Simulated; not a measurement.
# Refractive index and extinction of ZnO

Zincite (ZnO), space group P6₃mc (No. 186); a = 3.249 Å and c = 5.206 Å. The run used r²SCAN, from independent transitions between the bands, on a mesh of 12 × 12 × 7 k-points with the bands interpolated in between, with Gaussian lines of 0.17 eV full width. The curves follow from the dielectric function for the field across the optic axis.

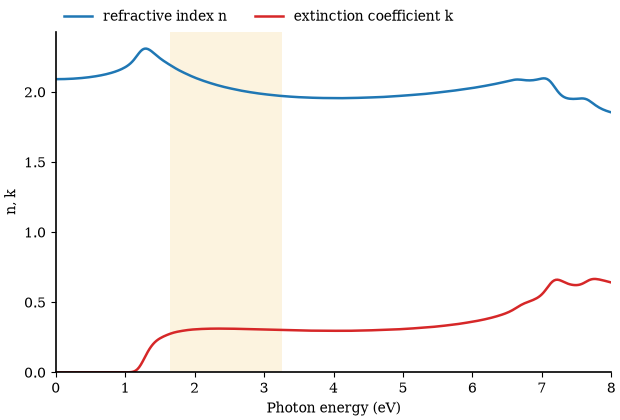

Far below the gap n is 2.09, and at 0.8 eV it has grown to 2.14. The smallest vertical gap is 1.23 eV. Visible light is shaded.

Excitons are missing, so measured absorption is stronger near its onset. Local fields are left out too. r²SCAN as a rule gives too small a gap, so direct absorption probably starts at a higher energy in the real crystal.

Unless a measurement is named, the values are calculated.

Measured cost: 59 s on 4 threads of Intel Xeon at 2.50GHz (Skylake/Cascade Lake), shared host (SCF, optical response and bands, r2SCAN, ZnO, 4 atoms, k-mesh 8×8×5, cutoff 500 eV, dense mesh 12×12×7).
